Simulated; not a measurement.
# Magnetic order in a calculation of EuMg₂

EuMg₂ (space group Fd3̄m, No. 227). Collinear spins, LDA+U. Red arrows stand for moments up, blue ones for moments down; the arrows' direction in space is only a way to draw them. Other atoms are drawn small. Thin lines mark a cell that repeats in the calculation.

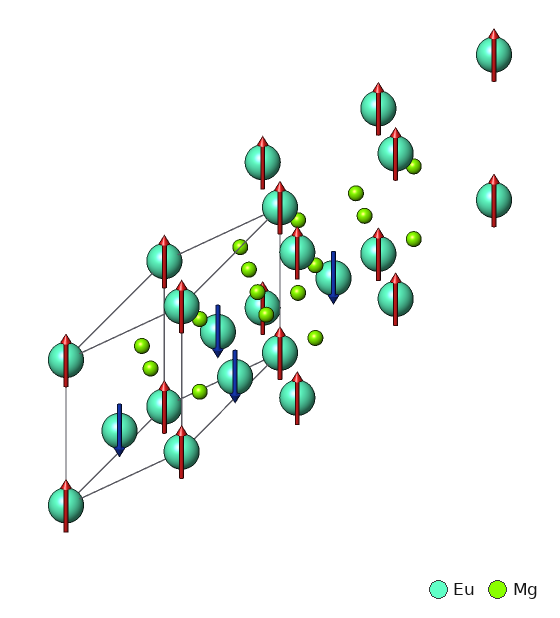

The Eu atoms carry 7.01 μB each, as the program attributes them to the atoms. Counted once each, as many moments point up as down, so the order is antiferromagnetic; the picture shows some atoms more than once. Seen from any one Eu atom, all four Eu at 3.85 Å are antiparallel; all twelve Eu at 6.28 Å are parallel. Whether this order is the lowest in energy takes runs of other orders to tell.

Measured cost: 46 s on 4 threads of Arm Neoverse V2, shared host (SCF, LDA+U, spin-polarised, EuMg2, 6 atoms, k-mesh 10×10×10, cutoff 420 eV).
